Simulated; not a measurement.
# BN, B71N72 defect cell: relaxing cell and atoms, relaxing the atoms and single point, part 2 of 3

The task, for BN, B71N72 defect cell: 4 runs in a chain (relaxing cell and atoms, relaxing the atoms and single point).

DFT PBE+D3(BJ), scalar-relativistic, plane waves, PAW, and further levels as typed in the inputs. Earlier steps stand in the parts before.

### 3 B vacancy, charge -1, ground state

The COD entry's cell or inner coordinates are ideal or old and differ from later refinements, so a difference from it is no clean test against experiment.

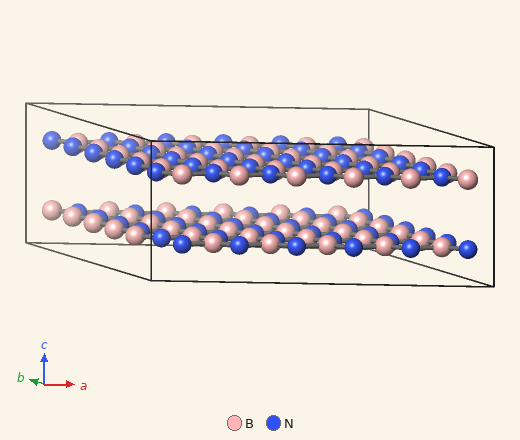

The structure of this step (boron pink, nitrogen blue).

It takes the final geometry of step 2: a supercell is built; 1 atom is removed.

File input.yaml:

```yaml
crystal:
  lattice:
    - [14.9871895255, 0.0, 0.0]
    - [-7.4935947628, 12.9792868604, 0.0]
    - [0.0, 0.0, 6.0772272664]
  atoms:
    - { symbol: B, position: [0.0555555556, 0.2777777778, 0.25] }
    - { symbol: B, position: [0.0555555556, 0.4444444444, 0.25] }
    - { symbol: B, position: [0.0555555556, 0.6111111111, 0.25] }
    - { symbol: B, position: [0.0555555556, 0.7777777778, 0.25] }
    - { symbol: B, position: [0.0555555556, 0.9444444444, 0.25] }
    - { symbol: B, position: [0.2222222222, 0.1111111111, 0.25] }
    - { symbol: B, position: [0.2222222222, 0.2777777778, 0.25] }
    - { symbol: B, position: [0.2222222222, 0.4444444444, 0.25] }
    - { symbol: B, position: [0.2222222222, 0.6111111111, 0.25] }
    - { symbol: B, position: [0.2222222222, 0.7777777778, 0.25] }
    - { symbol: B, position: [0.2222222222, 0.9444444444, 0.25] }
    - { symbol: B, position: [0.3888888889, 0.1111111111, 0.25] }
    - { symbol: B, position: [0.3888888889, 0.2777777778, 0.25] }
    - { symbol: B, position: [0.3888888889, 0.4444444444, 0.25] }
    - { symbol: B, position: [0.3888888889, 0.6111111111, 0.25] }
    - { symbol: B, position: [0.3888888889, 0.7777777778, 0.25] }
    - { symbol: B, position: [0.3888888889, 0.9444444444, 0.25] }
    - { symbol: B, position: [0.5555555556, 0.1111111111, 0.25] }
    - { symbol: B, position: [0.5555555556, 0.2777777778, 0.25] }
    - { symbol: B, position: [0.5555555556, 0.4444444444, 0.25] }
    - { symbol: B, position: [0.5555555556, 0.6111111111, 0.25] }
    - { symbol: B, position: [0.5555555556, 0.7777777778, 0.25] }
    - { symbol: B, position: [0.5555555556, 0.9444444444, 0.25] }
    - { symbol: B, position: [0.7222222222, 0.1111111111, 0.25] }
    - { symbol: B, position: [0.7222222222, 0.2777777778, 0.25] }
    - { symbol: B, position: [0.7222222222, 0.4444444444, 0.25] }
    - { symbol: B, position: [0.7222222222, 0.6111111111, 0.25] }
    - { symbol: B, position: [0.7222222222, 0.7777777778, 0.25] }
    - { symbol: B, position: [0.7222222222, 0.9444444444, 0.25] }
    - { symbol: B, position: [0.8888888889, 0.1111111111, 0.25] }
    - { symbol: B, position: [0.8888888889, 0.2777777778, 0.25] }
    - { symbol: B, position: [0.8888888889, 0.4444444444, 0.25] }
    - { symbol: B, position: [0.8888888889, 0.6111111111, 0.25] }
    - { symbol: B, position: [0.8888888889, 0.7777777778, 0.25] }
    - { symbol: B, position: [0.8888888889, 0.9444444444, 0.25] }
    - { symbol: B, position: [0.1111111111, 0.0555555556, 0.75] }
    - { symbol: B, position: [0.1111111111, 0.2222222222, 0.75] }
    - { symbol: B, position: [0.1111111111, 0.3888888889, 0.75] }
    - { symbol: B, position: [0.1111111111, 0.5555555556, 0.75] }
    - { symbol: B, position: [0.1111111111, 0.7222222222, 0.75] }
    - { symbol: B, position: [0.1111111111, 0.8888888889, 0.75] }
    - { symbol: B, position: [0.2777777778, 0.0555555556, 0.75] }
    - { symbol: B, position: [0.2777777778, 0.2222222222, 0.75] }
    - { symbol: B, position: [0.2777777778, 0.3888888889, 0.75] }
    - { symbol: B, position: [0.2777777778, 0.5555555556, 0.75] }
    - { symbol: B, position: [0.2777777778, 0.7222222222, 0.75] }
    - { symbol: B, position: [0.2777777778, 0.8888888889, 0.75] }
    - { symbol: B, position: [0.4444444444, 0.0555555556, 0.75] }
    - { symbol: B, position: [0.4444444444, 0.2222222222, 0.75] }
    - { symbol: B, position: [0.4444444444, 0.3888888889, 0.75] }
    - { symbol: B, position: [0.4444444444, 0.5555555556, 0.75] }
    - { symbol: B, position: [0.4444444444, 0.7222222222, 0.75] }
    - { symbol: B, position: [0.4444444444, 0.8888888889, 0.75] }
    - { symbol: B, position: [0.6111111111, 0.0555555556, 0.75] }
    - { symbol: B, position: [0.6111111111, 0.2222222222, 0.75] }
    - { symbol: B, position: [0.6111111111, 0.3888888889, 0.75] }
    - { symbol: B, position: [0.6111111111, 0.5555555556, 0.75] }
    - { symbol: B, position: [0.6111111111, 0.7222222222, 0.75] }
    - { symbol: B, position: [0.6111111111, 0.8888888889, 0.75] }
    - { symbol: B, position: [0.7777777778, 0.0555555556, 0.75] }
    - { symbol: B, position: [0.7777777778, 0.2222222222, 0.75] }
    - { symbol: B, position: [0.7777777778, 0.3888888889, 0.75] }
    - { symbol: B, position: [0.7777777778, 0.5555555556, 0.75] }
    - { symbol: B, position: [0.7777777778, 0.7222222222, 0.75] }
    - { symbol: B, position: [0.7777777778, 0.8888888889, 0.75] }
    - { symbol: B, position: [0.9444444444, 0.0555555556, 0.75] }
    - { symbol: B, position: [0.9444444444, 0.2222222222, 0.75] }
    - { symbol: B, position: [0.9444444444, 0.3888888889, 0.75] }
    - { symbol: B, position: [0.9444444444, 0.5555555556, 0.75] }
    - { symbol: B, position: [0.9444444444, 0.7222222222, 0.75] }
    - { symbol: B, position: [0.9444444444, 0.8888888889, 0.75] }
    - { symbol: "N", position: [0.0555555556, 0.1111111111, 0.75] }
    - { symbol: "N", position: [0.0555555556, 0.2777777778, 0.75] }
    - { symbol: "N", position: [0.0555555556, 0.4444444444, 0.75] }
    - { symbol: "N", position: [0.0555555556, 0.6111111111, 0.75] }
    - { symbol: "N", position: [0.0555555556, 0.7777777778, 0.75] }
    - { symbol: "N", position: [0.0555555556, 0.9444444444, 0.75] }
    - { symbol: "N", position: [0.2222222222, 0.1111111111, 0.75] }
    - { symbol: "N", position: [0.2222222222, 0.2777777778, 0.75] }
    - { symbol: "N", position: [0.2222222222, 0.4444444444, 0.75] }
    - { symbol: "N", position: [0.2222222222, 0.6111111111, 0.75] }
    - { symbol: "N", position: [0.2222222222, 0.7777777778, 0.75] }
    - { symbol: "N", position: [0.2222222222, 0.9444444444, 0.75] }
    - { symbol: "N", position: [0.3888888889, 0.1111111111, 0.75] }
    - { symbol: "N", position: [0.3888888889, 0.2777777778, 0.75] }
    - { symbol: "N", position: [0.3888888889, 0.4444444444, 0.75] }
    - { symbol: "N", position: [0.3888888889, 0.6111111111, 0.75] }
    - { symbol: "N", position: [0.3888888889, 0.7777777778, 0.75] }
    - { symbol: "N", position: [0.3888888889, 0.9444444444, 0.75] }
    - { symbol: "N", position: [0.5555555556, 0.1111111111, 0.75] }
    - { symbol: "N", position: [0.5555555556, 0.2777777778, 0.75] }
    - { symbol: "N", position: [0.5555555556, 0.4444444444, 0.75] }
    - { symbol: "N", position: [0.5555555556, 0.6111111111, 0.75] }
    - { symbol: "N", position: [0.5555555556, 0.7777777778, 0.75] }
    - { symbol: "N", position: [0.5555555556, 0.9444444444, 0.75] }
    - { symbol: "N", position: [0.7222222222, 0.1111111111, 0.75] }
    - { symbol: "N", position: [0.7222222222, 0.2777777778, 0.75] }
    - { symbol: "N", position: [0.7222222222, 0.4444444444, 0.75] }
    - { symbol: "N", position: [0.7222222222, 0.6111111111, 0.75] }
    - { symbol: "N", position: [0.7222222222, 0.7777777778, 0.75] }
    - { symbol: "N", position: [0.7222222222, 0.9444444444, 0.75] }
    - { symbol: "N", position: [0.8888888889, 0.1111111111, 0.75] }
    - { symbol: "N", position: [0.8888888889, 0.2777777778, 0.75] }
    - { symbol: "N", position: [0.8888888889, 0.4444444444, 0.75] }
    - { symbol: "N", position: [0.8888888889, 0.6111111111, 0.75] }
    - { symbol: "N", position: [0.8888888889, 0.7777777778, 0.75] }
    - { symbol: "N", position: [0.8888888889, 0.9444444444, 0.75] }
    - { symbol: "N", position: [0.1111111111, 0.0555555556, 0.25], spin: 0.666667 }
    - { symbol: "N", position: [0.1111111111, 0.2222222222, 0.25], spin: 0.666667 }
    - { symbol: "N", position: [0.1111111111, 0.3888888889, 0.25] }
    - { symbol: "N", position: [0.1111111111, 0.5555555556, 0.25] }
    - { symbol: "N", position: [0.1111111111, 0.7222222222, 0.25] }
    - { symbol: "N", position: [0.1111111111, 0.8888888889, 0.25] }
    - { symbol: "N", position: [0.2777777778, 0.0555555556, 0.25] }
    - { symbol: "N", position: [0.2777777778, 0.2222222222, 0.25] }
    - { symbol: "N", position: [0.2777777778, 0.3888888889, 0.25] }
    - { symbol: "N", position: [0.2777777778, 0.5555555556, 0.25] }
    - { symbol: "N", position: [0.2777777778, 0.7222222222, 0.25] }
    - { symbol: "N", position: [0.2777777778, 0.8888888889, 0.25] }
    - { symbol: "N", position: [0.4444444444, 0.0555555556, 0.25] }
    - { symbol: "N", position: [0.4444444444, 0.2222222222, 0.25] }
    - { symbol: "N", position: [0.4444444444, 0.3888888889, 0.25] }
    - { symbol: "N", position: [0.4444444444, 0.5555555556, 0.25] }
    - { symbol: "N", position: [0.4444444444, 0.7222222222, 0.25] }
    - { symbol: "N", position: [0.4444444444, 0.8888888889, 0.25] }
    - { symbol: "N", position: [0.6111111111, 0.0555555556, 0.25] }
    - { symbol: "N", position: [0.6111111111, 0.2222222222, 0.25] }
    - { symbol: "N", position: [0.6111111111, 0.3888888889, 0.25] }
    - { symbol: "N", position: [0.6111111111, 0.5555555556, 0.25] }
    - { symbol: "N", position: [0.6111111111, 0.7222222222, 0.25] }
    - { symbol: "N", position: [0.6111111111, 0.8888888889, 0.25] }
    - { symbol: "N", position: [0.7777777778, 0.0555555556, 0.25] }
    - { symbol: "N", position: [0.7777777778, 0.2222222222, 0.25] }
    - { symbol: "N", position: [0.7777777778, 0.3888888889, 0.25] }
    - { symbol: "N", position: [0.7777777778, 0.5555555556, 0.25] }
    - { symbol: "N", position: [0.7777777778, 0.7222222222, 0.25] }
    - { symbol: "N", position: [0.7777777778, 0.8888888889, 0.25] }
    - { symbol: "N", position: [0.9444444444, 0.0555555556, 0.25], spin: 0.666666 }
    - { symbol: "N", position: [0.9444444444, 0.2222222222, 0.25] }
    - { symbol: "N", position: [0.9444444444, 0.3888888889, 0.25] }
    - { symbol: "N", position: [0.9444444444, 0.5555555556, 0.25] }
    - { symbol: "N", position: [0.9444444444, 0.7222222222, 0.25] }
    - { symbol: "N", position: [0.9444444444, 0.8888888889, 0.25] }
magnetization:
  spin_polarized: true
total_charge: -1
scf:
  occupations: { method: explicit, values: { up: [[1, 1, 1]], down: [[1, 0, 0]] } }
  n_extra_bands: 6
output:
  forces: true
  stress: false
  eigenvalues: true
kpoints:
  mp_grid: { grid: [1, 1, 1] }
hamiltonian:
  xc: pbe
  dispersion: d3bj
relax:
  f_tol: 0.01
  max_steps: 60
```

Launch:

```bash
> dft run input.yaml --threads 8 --pin off --max-ram 20480MiB --backend cpu --events-out ev --progress --plain --runs-dir out
```

Log, cut to the lines that bear on the results:

```text
Warning: RAYON_NUM_THREADS=8 ignored (pool sized by the plan → 8); use --threads N
scf.n_extra_bands = 6 over 288 filled bands (N_el = 574.0): the run solves 294 bands
[...]
Pseudopotentials: kind: paw
Pseudopotential: B, paw, valence charge 3, recommended cutoff 420 eV (normal), B.paw
Pseudopotential: N, paw, valence charge 5, recommended cutoff 420 eV (normal), N.paw
Functional definition: PBE
[...]
Crystal: 143 atoms, lattice volume = 1182.161 Å³
[...]
    - { symbol: N, position: [0.9396102959865437, 0.05313848132660514, 0.25000000000000006] }
    - { symbol: N, position: [0.944004252174156, 0.22265576120330346, 0.25000000000000006] }
    - { symbol: N, position: [0.9443953053897893, 0.38907244630531845, 0.25000000000000006] }
    - { symbol: N, position: [0.9444728907680335, 0.5555697787173502, 0.25000000000000006] }
    - { symbol: N, position: [0.9443953053897893, 0.7219895257511378, 0.25000000000000006] }
    - { symbol: N, position: [0.9440042521741562, 0.8880151576375196, 0.25000000000000006] }
```

Run time: 93 s. Hardware: 8 threads of Arm Neoverse N1, shared host; peak memory 2.5 GiB.

Relaxation path:

```
step  E - E(step 1) (eV/cell)  largest force component (eV/Å)
   1                   0.0000                          2.2230
   2                  -0.3155                          1.2271
   3                  -0.4360                          0.1045
   4                  -0.4370                          0.0375
   5                  -0.4373                          0.0025
```

Step 1 is the start.

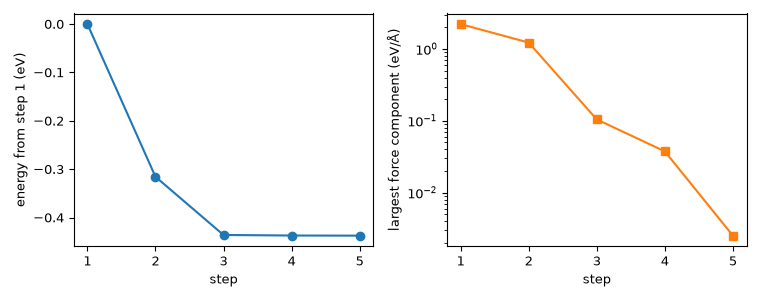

Energy and largest force along the relaxation.

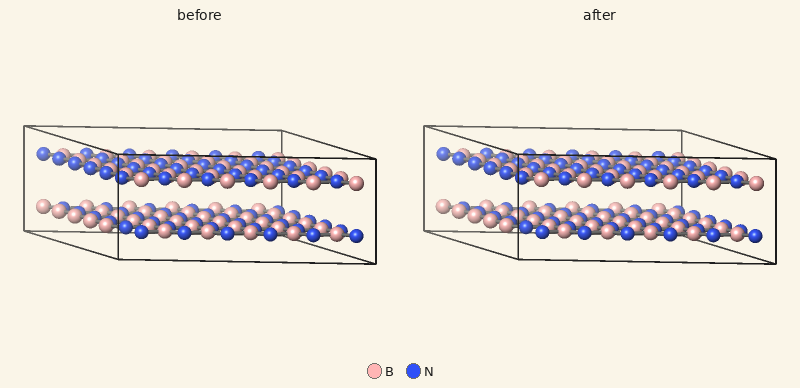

Before and after, at one scale. The change is too small to see at this scale.

[end of part 2 of 3]
